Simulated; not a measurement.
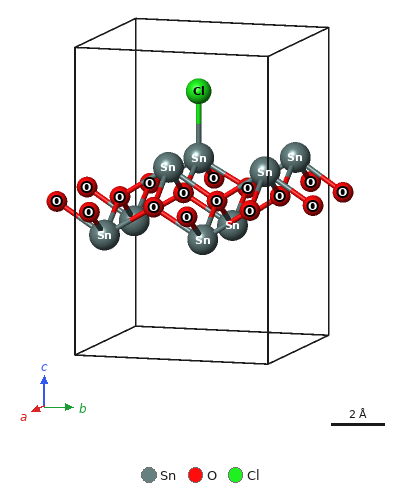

**Figure 1.** The structure (ball-and-stick view of the cell of the calculation, with the vacuum cut short, seen slightly off an axis; bonded neighbours outside the cell are drawn too).

Single-point calculation, with input and output: Sn8ClO8

- system: Sn8ClO8 (slab, 17 atoms in the cell)
- method: DFT PBE+D3(BJ), scalar-relativistic, plane waves, PAW, spin-polarised

The structure derives from a Materials Project entry. It belongs to a series of runs on one base structure; here: Cl at a top Sn site, density for the difference.

**Input file**
```yaml
crystal:
  lattice:
    - [7.6475844978, 0.0011958195, 0.0]
    - [-0.001273879, 7.6475844852, 0.0]
    - [0.0, 0.0, 21.7824179641]
  atoms:
    - { symbol: Sn, position: [0.3858391952, 0.1141608048, 0.3903940583] }
    - { symbol: Sn, position: [0.385849265, 0.6230569993, 0.3903861376] }
    - { symbol: Sn, position: [0.8769430007, 0.114150735, 0.3903861376] }
    - { symbol: Sn, position: [0.8769328986, 0.6230671014, 0.3903782328] }
    - { symbol: O, position: [0.1312454727, 0.115890922, 0.4434023876] }
    - { symbol: O, position: [0.1312453771, 0.6216181427, 0.4433769723] }
    - { symbol: O, position: [0.6312609917, 0.1173843915, 0.4456022168] }
    - { symbol: O, position: [0.6312608889, 0.620118138, 0.445595504] }
    - { symbol: O, position: [0.384109078, 0.3687545273, 0.4434023876] }
    - { symbol: O, position: [0.3826156085, 0.8687390083, 0.4456022168] }
    - { symbol: O, position: [0.8783818573, 0.3687546229, 0.4433769723] }
    - { symbol: O, position: [0.879881862, 0.8687391111, 0.445595504] }
    - { symbol: Sn, position: [0.1313569955, 0.3686430045, 0.4918715785], spin: 0.14 }
    - { symbol: Sn, position: [0.1313999712, 0.8686003711, 0.5007395377] }
    - { symbol: Sn, position: [0.6313996289, 0.3686000288, 0.5007395377] }
    - { symbol: Sn, position: [0.631408832, 0.868591168, 0.5011278654] }
    - { symbol: Cl, position: [0.1320055298, 0.3679944702, 0.6090098209], spin: 0.26 }
basis:
  ecutwfc: 420.0
  fft_grid_basis: typed
kpoints:
  mp_grid: { grid: [4, 4, 1] }
hamiltonian:
  xc: pbe
  dispersion: d3bj
  pseudopotentials: { kind: paw }
scf:
  occupations: { method: gaussian, width: 0.05 }
output:
  forces: true
  eigenvalues: true
  populations: true
  write_density: true
  volumetric_format: npy
  bader: true
efield:
  axis: 3
  dipole_correction: true
  ramp_width: 0.04
magnetization:
  spin_polarized: true
checkpoint:
  read: start.run
  write: ck
  compress: false
  write_wavefunctions: false
  write_every: 100000
```

Run on 4 threads of AMD EPYC (Zen 5), 16 GiB of memory available, shared host.

Launch command:
```bash
dft run input.yaml --threads 4 --pin off --max-ram 8847MiB --backend cpu --events-out ev --progress --plain --runs-dir out
```

**The program's output**
```
Warning: checkpoint.read: spin seed differs: saved 55aa4022bad8…, current f9a3a6733e00…; the loaded state replaces the seed-built initial guess (but the starting_ns of a DFT+U solve that opens without the state's occupation matrices), so the run may converge into the producing seed's basin, or, where the symmetry group that follows from this deck's starting moments and starting_ns does not hold the saved magnetisation, lose that magnetisation at its first build. Where atoms have moved since the state was saved, this difference can also decide whether moments are moved with them. A self-consistent run of this deck without the state starts from its starting moments and, under a DFT+U term, its starting_ns
Engine: dft, x86_64-unknown-linux-gnu
Pseudopotentials: kind: paw
Pseudopotential: Sn, paw, valence charge 14, recommended cutoff 420 eV (normal), Sn.paw
Pseudopotential: O, paw, valence charge 6, recommended cutoff 420 eV (normal), O.paw
Pseudopotential: Cl, paw, valence charge 7, recommended cutoff 420 eV (normal), Cl.paw
Functional definition: PBE
  parameter kappa = 0.804
  parameter beta = 0.06672455060314922
  exchange = pbe_x(kappa = kappa, mu = beta*pi^2/3)
  correlation = pbe_c(beta = beta)
Crystal: 17 atoms, lattice volume = 1273.957 Å³
Basis set: ecut = 420 eV, 24917 PW (Γ), exchange–correlation on 108×108×300 points (8 copies of the dense FFT grid, shifted against one another)
Bands: 101, of which v1, the nominal top of the filled ones, is band 84 counted from 1 (83 counted from 0)
Symmetry: 2 space group operations
k-points: 7 of 16 (time reversal used)
Non-local potential: Sn, projectors of the file, l = 0: 2, l = 1: 2, l = 2: 2, l = 3: 2
Non-local potential: O, projectors of the file, l = 0: 2, l = 1: 2, l = 2: 1
Non-local potential: Cl, projectors of the file, l = 0: 2, l = 1: 2, l = 2: 2
PAW form: soft (Blöchl's): semilocal exchange-correlation on the pseudo side does not see the compensation charge
PAW one-centre angular grid: Sn, 590 points (default); XC on 64 Gauss nodes
PAW one-centre angular grid: O, 110 points (default); XC on 64 Gauss nodes
PAW one-centre angular grid: Cl, 110 points (default); XC on 64 Gauss nodes
Initial density: read from a saved state, or passed on in memory by an earlier SCF of this step, an earlier step, the calling program or the single point that the run made first
Stability of the state it starts from, as read at its close in the collinear treatment: not read, because the mixer in use, unlike msr1, does not test its closes by its own steps (another_mixer); its run was given moments
Starting moments: Σ|m| = 0.4 μB on 2 of 17 sites; this step starts from the density that it was given
Initial wavefunctions: pseudopotential atomic-orbital guess
Functional: x = pbe(κ = 0.804, μ = 0.2195149727645171), c = pbe(β = 0.06672455060314922)
iter 1 solved again at ethr=2.26e-7 eV; its pass at ethr=3.10e-3 eV (dr2=3.77e-4 eV) is discarded
SCF iter   1: F=—  HF=-53815.138502 eV  |F-HF|=—  |Δ(HF+E_count)|=         —  Δρ=1.19e-6 (↑1.19e-6 ↓1.06e-6)  dr2=5.05e-8  dr2_m=5.23e-10  M=1.000 μB ∫|m|=1.114 μB  β_m=1.20  ethr=2.26e-7  p=-0.403 e·Å  D=-5.72e-2 V/Å  ΔV_dip=1.25 eV  dr2_dipole=1.05e-10  V_vac-E_F(+/−)=4.99/3.74 eV  ⟨swp⟩=5.1  Hψ=10830  notcnv=0
efield: sawtooth ramp at fractional position 0.9800 (handed on by an earlier solve), width 0.0400; the density the first Hamiltonian is built on has a dipole p = -0.403 e·Å; the dipole correction subtracts the counter field D = -5.72e-2 V/Å, which shifts the + side's vacuum level by +1.25 eV against the − side's; the planar-averaged density in the ramp window peaks in size at 1.7e-6 e/Å³
eigensolver tolerance schedule: the retry pair's looser diagonalisation over-reported the residual by 7453.87 of it (diagonalisation noise at 1.19 of the residual, at the tolerance the schedule requests for it); recorded, not acted on — ethr = c·dr2/N_el stays at c = 1.0e-1
preconditioner: auto → Resta (q_TF=auto, 1.945 Å⁻¹)  ε∞=1.6  [insulator: Δε(μ)=0.341 eV  Ē_g=17.375 eV  σ=0.050 eV  W_gap=1.00  n_scr=176 (ndim 8)  ℏωp=13.4 eV  f_vac=0.693  D(μ)=0.00/eV (n_scr^D=0)  ε∞_Penn≈1.6  vacuum switching on, ρ_ref=2.2e-2 e/Å³]
spin=Collinear: Resta preconditioning applied to the charge; magnetization (m = ρ↑ − ρ↓) channel mixes plain (no charge-response kernel on spin).
SCF iter   2: F=—  HF=-53815.138695 eV  |F-HF|=—  |Δ(HF+E_count)|=   1.93e-4  Δρ=9.30e-7 (↑9.30e-7 ↓7.95e-7)  dr2=2.35e-8  dr2_m=3.84e-10  M=1.000 μB ∫|m|=1.114 μB  β_m=0.34  ethr=3.03e-11  p=-0.403 e·Å  D=-5.72e-2 V/Å  ΔV_dip=1.25 eV  dr2_dipole=3.53e-12  V_vac-E_F(+/−)=4.99/3.74 eV  ⟨swp⟩=14.8  Hψ=7607  notcnv=0
density mixer auto → msr1: gapped (density of states about μ 0.14 of a free-electron gas's, 176 screened modes)
SCF iter   3: F=-53815.138695 eV  HF=-53815.138695 eV  |F-HF|=6.77e-9  |Δ(HF+E_count)|=   4.78e-9  Δρ=5.04e-7 (↑5.02e-7 ↓5.04e-7)  dr2=7.61e-9  dr2_m=1.83e-10  M=1.000 μB ∫|m|=1.114 μB  ethr=1.41e-11  p=-0.403 e·Å  D=-5.72e-2 V/Å  ΔV_dip=1.25 eV  dr2_dipole=3.64e-12  V_vac-E_F(+/−)=4.99/3.74 eV  ⟨swp⟩=2.0  Hψ=3737  notcnv=0
SCF 1 converged in 3 iterations: F = -53815.138695 eV  dr2 = 7.61e-9
  greatest PAW one-centre occupation: 0.994 electrons in one spin orbital (limit 2), on the Sn atom at site 12 (counted from 0), in its partial waves of l = 2
SCF converged after 3 iterations
Magnetization: 1.0000 μB (84.0000 up, 83.0000 down)
Absolute magnetization: 1.0753 μB (∫|ρ↑−ρ↓|, with the PAW one-centre terms)
Spin contamination: 0.0012 ħ² per cell (⟨S²⟩ above its minimum at these occupations)
Per-site moments (μB) at R_I (Å): [(0.0017858234556684658, 0.919557523553518), (0.0017912486854239356, 0.9195270325989415), (0.0017912486854239004, 0.9195270325989421), (0.0018024879393487064, 0.9202571753495985), (0.07310035896156776, 0.908524334501441), (0.07363858671677183, 0.909251362673212), (0.0015263795760941928, 0.9195575235535185), (0.0015382192253496846, 0.9195270325989415), (0.07310035896156789, 0.908524334501441), (0.0015263795760944235, 0.919557523553518), (0.0736385867167719, 0.9092513626732123), (0.001538219225349855, 0.9195270325989421), (0.12753070755822132, 0.908524334501441), (0.0008767823843883112, 0.9341892457182881), (0.0008767823843883507, 0.9341892457182881), (0.00036156488182015583, 0.929181701822248), (0.2371716613734347, 1.0525200659910412)]
Free energy (F): -53815.138695 eV
Harris-Foulkes:  -53815.138695 eV  (|F-HF|=6.77e-9)
Internal energy: -53815.138695 eV  (E = F + TS)
E sigma→0 (E₀):  -53815.138695 eV
Entropy (-TS):   -0.000000 eV (-0.000 meV/atom)
Fermi energy:    -0.976894 eV
Dipole field:    D = -0.057238 V/Å  (p = -0.402973 e·Å, saw-weighted, corrected)
Work function:   Φ+ = 4.9897 eV   Φ− = 3.7429 eV
Levels:          The Fermi level and band energies are counted from a zero that moves with the ramp; work functions are not
--- Per-component energies (eV) ---
  E_band       = -2574.809276
  E_kinetic    = 3049.621254
  E_local      = -111718.877705  (includes V_loc(G=0)·N_el)
  E_nonlocal   = 155.816269
  E_hartree    = 55352.447980
  E_xc         = -3756.119133
  E_vxc        = -1639.551081  (∫ρ·V_xc dr)
  E_paw        = -35009.918657  (= ΣΔE_a)
  E_vpaw       = -3116.637399  (= ΣTr[D̂ρ^β])
  E_aug_tail   = 0.019307  (compensation charges beyond the density's cutoff)
  E_efield     = 0.011533  (sawtooth field / dipole correction)
  E_vefield    = -10.096892  (∫n·V_field dr)
  E_ewald      = 38114.202456
  E_disp       = -2.341998  (pairwise vdW)
  E_smearing   = -0.000000  (= −TS)
  E_closure    = -0.000000  (closes the sum)
  Σ components = -53815.138695   (vs F -53815.138695, Δ=0.00e0)
--- Forces (eV/Å), atoms counted from 1 ---
  atom   1  Sn    -0.00386232     0.00386107     0.00944235
  atom   2  Sn    -0.00442135     0.00328150     0.00943882
  atom   3  Sn    -0.00328292     0.00442029     0.00943882
  atom   4  Sn    -0.00272503     0.00272415     0.00944227
  atom   5  O      0.00389925     0.00235989    -0.01226902
  atom   6  O      0.00390811    -0.00740410    -0.01467776
  atom   7  O      0.00323025     0.00975800     0.01499693
  atom   8  O      0.00323534    -0.01702751     0.01542364
  atom   9  O     -0.00235863    -0.00390001    -0.01226902
  atom  10  O     -0.00975696    -0.00323340     0.01499693
  atom  11  O      0.00740536    -0.00390572    -0.01467776
  atom  12  O      0.01702855    -0.00322984     0.01542364
  atom  13  Sn    -0.00427812     0.00427674    -0.01506774
  atom  14  Sn    -0.00346363     0.00279533    -0.01518235
  atom  15  Sn    -0.00279644     0.00346273    -0.01518235
  atom  16  Sn    -0.00369134     0.00369015    -0.00146774
  atom  17  Cl     0.00192664    -0.00192602     0.00219811
  max |Σ_I F_I| component: 7.74e-6 eV/Å
--- Band table (eV; the first three rows and the last of 14) ---
  k-point 0 ↑: bands = ["-23.3561", "-23.2836", "-23.2836", "-23.1325", "-23.1203", "-23.0939", "-23.0790", "-23.0790", "-23.0371", "-22.9208", "-22.9208", "-22.9110", "-22.8178", "-22.8046", "-22.8046", "-22.7889", "-22.7882", "-22.7782", "-22.7777", "-22.7775", "-22.7775", "-22.7708", "-22.7553", "-22.7430", "-22.7377", "-22.7377", "-22.7352", "-22.7096", "-22.7096", "-22.7074", "-22.7049", "-22.7021", "-22.6788", "-22.6758", "-22.6758", "-22.6524", "-22.6524", "-22.6491", "-22.6387", "-22.6052", "-21.2943", "-19.9373", "-19.9372", "-19.9314", "-19.8834", "-19.6392", "-19.6392", "-18.7965", "-15.9722", "-10.1185", "-10.0830", "-9.5176", "-8.7161", "-8.6312", "-8.6312", "-8.5667", "-7.2986", "-7.2986", "-6.5276", "-6.5065", "-6.5065", "-6.3389", "-6.3168", "-6.3167", "-6.3135", "-5.9329", "-5.9329", "-5.9304", "-5.9111", "-5.1944", "-4.7254", "-4.3081", "-4.3080", "-3.8532", "-3.8532", "-3.6809", "-3.6569", "-3.3072", "-3.1932", "-3.1530", "-3.1530", "-3.1358", "-2.7198", "-1.2352", "0.4737", "0.5486", "0.5486", "0.6029", "0.6430", "0.9552", "0.9554", "1.0014", "2.6782", "2.7240", "2.7241", "3.0273", "3.0273", "3.1874", "3.1874", "3.3408", "3.5080"]
  k-point 1 ↑: bands = ["-23.3557", "-23.2821", "-23.2811", "-23.1339", "-23.1223", "-23.0962", "-23.0792", "-23.0750", "-23.0091", "-22.9315", "-22.9164", "-22.8982", "-22.8159", "-22.8092", "-22.8032", "-22.8012", "-22.7947", "-22.7900", "-22.7824", "-22.7776", "-22.7736", "-22.7709", "-22.7517", "-22.7449", "-22.7354", "-22.7339", "-22.7331", "-22.7175", "-22.7112", "-22.7097", "-22.7042", "-22.6987", "-22.6895", "-22.6799", "-22.6777", "-22.6612", "-22.6524", "-22.6453", "-22.6399", "-22.6061", "-21.1703", "-20.4006", "-19.9103", "-19.8745", "-19.7102", "-19.6684", "-19.4411", "-18.8681", "-15.9721", "-9.9432", "-9.8997", "-9.4801", "-9.1113", "-8.8772", "-8.8718", "-7.9590", "-7.3008", "-7.2047", "-6.8774", "-6.6939", "-6.6326", "-6.6090", "-6.5569", "-6.5400", "-6.4541", "-5.7294", "-5.3629", "-5.3613", "-5.3092", "-5.2348", "-4.8944", "-4.4395", "-4.2499", "-3.9433", "-3.9148", "-3.8269", "-3.8248", "-3.5811", "-3.2759", "-3.1571", "-3.1444", "-2.8694", "-2.6716", "-1.1898", "0.5805", "0.6346", "0.6443", "0.8023", "0.8973", "0.9855", "1.1827", "1.3405", "2.3720", "2.7057", "2.7204", "2.7298", "2.8861", "3.1130", "3.1572", "3.2990", "3.6409"]
  k-point 2 ↑: bands = ["-23.3552", "-23.2805", "-23.2787", "-23.1344", "-23.1238", "-23.0978", "-23.0795", "-23.0716", "-22.9714", "-22.9439", "-22.9115", "-22.8707", "-22.8562", "-22.8106", "-22.8100", "-22.8044", "-22.7966", "-22.7936", "-22.7874", "-22.7778", "-22.7743", "-22.7653", "-22.7522", "-22.7371", "-22.7343", "-22.7333", "-22.7317", "-22.7301", "-22.7160", "-22.7081", "-22.7075", "-22.7014", "-22.6900", "-22.6843", "-22.6791", "-22.6631", "-22.6525", "-22.6434", "-22.6422", "-22.6071", "-20.8748", "-20.8130", "-19.8747", "-19.8027", "-19.7785", "-19.7064", "-19.1322", "-19.0473", "-15.9720", "-9.6085", "-9.4219", "-9.4207", "-9.3563", "-9.3220", "-9.3203", "-7.2640", "-7.2489", "-7.1421", "-7.1374", "-6.9885", "-6.8567", "-6.6994", "-6.6878", "-6.6674", "-6.6560", "-5.3611", "-5.2163", "-5.2076", "-4.9162", "-4.7336", "-4.5462", "-4.5428", "-4.5176", "-4.4792", "-4.1780", "-3.9041", "-3.8403", "-3.7845", "-3.2260", "-3.1730", "-3.1133", "-2.8068", "-2.6155", "-1.1548", "0.6139", "0.6863", "0.7298", "1.0315", "1.3752", "1.4443", "1.5108", "1.5792", "1.9754", "2.0823", "2.7490", "2.7555", "2.9162", "3.0632", "3.1518", "3.2508", "3.4015"]
  k-point 6 ↓: bands = ["-23.2811", "-23.2109", "-23.2109", "-23.1260", "-23.0420", "-23.0400", "-23.0400", "-23.0010", "-22.9480", "-22.9260", "-22.9027", "-22.8572", "-22.8572", "-22.8130", "-22.8039", "-22.8024", "-22.7997", "-22.7997", "-22.7935", "-22.7935", "-22.7914", "-22.7494", "-22.7494", "-22.7304", "-22.7304", "-22.7271", "-22.7271", "-22.7270", "-22.7189", "-22.7155", "-22.7155", "-22.7080", "-22.6796", "-22.6784", "-22.6697", "-22.6666", "-22.6666", "-22.6416", "-22.6416", "-22.6096", "-20.4721", "-20.4399", "-20.4360", "-20.4360", "-19.2078", "-19.2078", "-19.2011", "-19.1528", "-15.6661", "-9.5587", "-9.5583", "-9.5324", "-9.5324", "-8.2400", "-8.1173", "-8.1173", "-8.0887", "-7.4607", "-7.4456", "-7.4456", "-7.4183", "-5.7450", "-5.7045", "-5.7044", "-5.6908", "-5.6900", "-5.6899", "-5.6447", "-5.6143", "-5.2028", "-4.2475", "-4.2475", "-4.1668", "-3.8880", "-3.8838", "-3.8836", "-3.8569", "-3.6285", "-3.6285", "-3.3672", "-2.6426", "-2.6218", "-2.6218", "-0.7244", "0.8639", "1.0005", "1.0557", "1.0558", "2.1171", "2.1748", "2.2200", "2.2205", "2.2236", "2.3366", "2.3880", "2.3880", "2.6410", "2.7121", "2.7121", "2.9070", "2.9932"]
--- Löwdin populations: 17 sites ---
  site symbol       q [e]    m [muB]
     0     Sn     13.1671     0.0132
     1     Sn     13.1671     0.0132
     2     Sn     13.1671     0.0132
     3     Sn     13.1672     0.0133
     4      O      6.7613     0.0733
     5      O      6.7613     0.0739
     6      O      6.7653     0.0015
     7      O      6.7653     0.0015
     8      O      6.7613     0.0733
     9      O      6.7653     0.0015
    10      O      6.7613     0.0739
    11      O      6.7653     0.0015
    12     Sn     12.8689     0.3410
    13     Sn     13.1327     0.0096
    14     Sn     13.1327     0.0096
    15     Sn     13.1435     0.0013
    16     Cl      7.3821     0.2754
  spilling = 0.003385 (of n_electrons = 167.000000)
--- Bader charges: 17 sites ---
  site symbol  charge [e]  shift [e]    m [muB]
     0     Sn      1.2750     0.0022     0.0111
     1     Sn      1.2750     0.0022     0.0111
     2     Sn      1.2750     0.0022     0.0111
     3     Sn      1.2750     0.0022     0.0112
     4      O     -1.2621     0.0021     0.0795
     5      O     -1.2621     0.0021     0.0801
     6      O     -1.2747     0.0022     0.0027
     7      O     -1.2747     0.0022     0.0027
     8      O     -1.2621     0.0021     0.0795
     9      O     -1.2747     0.0022     0.0027
    10      O     -1.2621     0.0021     0.0801
    11      O     -1.2747     0.0022     0.0027
    12     Sn      1.7126     0.0031     0.3176
    13     Sn      1.3085     0.0015     0.0067
    14     Sn      1.3085     0.0015     0.0067
    15     Sn      1.2957     0.0019     0.0018
    16     Cl     -0.5779     0.0003     0.2926
  estimated error of the sums over rays = 3.4e-4 e
```

**File populations.tsv**
```
# site	symbol	l	j	q_up	q_dn
# orbitals = lowdin
# n_electrons = 167.000000
# spilling = 0.003385
0	Sn	0_5S	-	0.841499	0.838649
0	Sn	1_5P	-	0.751222	0.740904
0	Sn	2_4D	-	4.997426	4.997387
1	Sn	0_5S	-	0.841495	0.838622
1	Sn	1_5P	-	0.751259	0.740939
1	Sn	2_4D	-	4.997427	4.997387
2	Sn	0_5S	-	0.841495	0.838622
2	Sn	1_5P	-	0.751259	0.740939
2	Sn	2_4D	-	4.997427	4.997387
3	Sn	0_5S	-	0.841491	0.838595
3	Sn	1_5P	-	0.751296	0.740973
3	Sn	2_4D	-	4.997427	4.997387
4	O	0_2S	-	0.896890	0.890104
4	O	1_2P	-	2.520442	2.453885
5	O	0_2S	-	0.896956	0.890110
5	O	1_2P	-	2.520661	2.453588
6	O	0_2S	-	0.890002	0.890095
6	O	1_2P	-	2.493362	2.491793
7	O	0_2S	-	0.889996	0.890090
7	O	1_2P	-	2.493383	2.491800
8	O	0_2S	-	0.896890	0.890104
8	O	1_2P	-	2.520442	2.453885
9	O	0_2S	-	0.890002	0.890095
9	O	1_2P	-	2.493362	2.491793
10	O	0_2S	-	0.896956	0.890110
10	O	1_2P	-	2.520661	2.453588
11	O	0_2S	-	0.889996	0.890090
11	O	1_2P	-	2.493383	2.491800
12	Sn	0_5S	-	0.874896	0.563175
12	Sn	1_5P	-	0.732952	0.703585
12	Sn	2_4D	-	4.997080	4.997186
13	Sn	0_5S	-	0.859604	0.859547
13	Sn	1_5P	-	0.713924	0.704369
13	Sn	2_4D	-	4.997632	4.997595
14	Sn	0_5S	-	0.859604	0.859547
14	Sn	1_5P	-	0.713924	0.704369
14	Sn	2_4D	-	4.997632	4.997595
15	Sn	0_5S	-	0.848085	0.848095
15	Sn	1_5P	-	0.726839	0.725498
15	Sn	2_4D	-	4.997476	4.997477
16	Cl	0_3S	-	0.973490	0.964408
16	Cl	1_3P	-	2.855267	2.588982
```

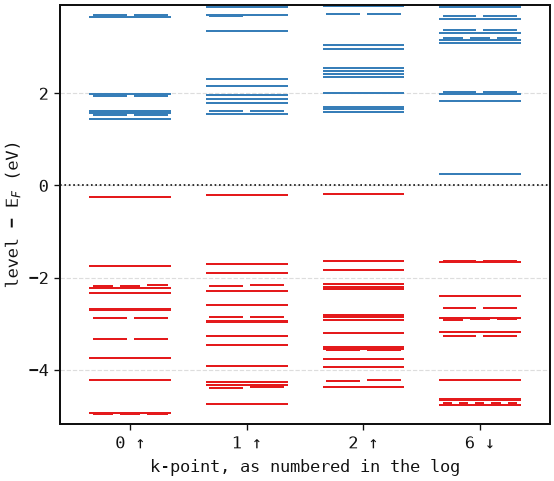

**Figure 2.** Kohn–Sham levels near the Fermi level (dotted) at the few k-points that the log prints; levels within 0.02 eV of each other stand side by side. Among these points the highest filled and lowest empty levels are 0.43 eV apart; the gap on the full mesh, 0.34 eV, has an edge at a point that isn't printed.

**Summary**

- outcome: converged
- electrons treated: 167
- free energy: −53815.1387 eV
- work function, top face: 4.99 eV
- work function, bottom face: 3.74 eV
- Fermi energy: −0.977 eV
- gap on the k-point mesh: 0.34 eV
- net moment of the cell: 1.00 μB
- integrated absolute moment: 1.08 μB
- work function (upper face): 4.99 eV
- largest force (length of the vector): 0.023 eV/Å
- wall time: 39 s (CPU time 2.6 min)
- peak memory: 3.3 GiB

**Notes**

The program warns: the state was not tested for a lower one.
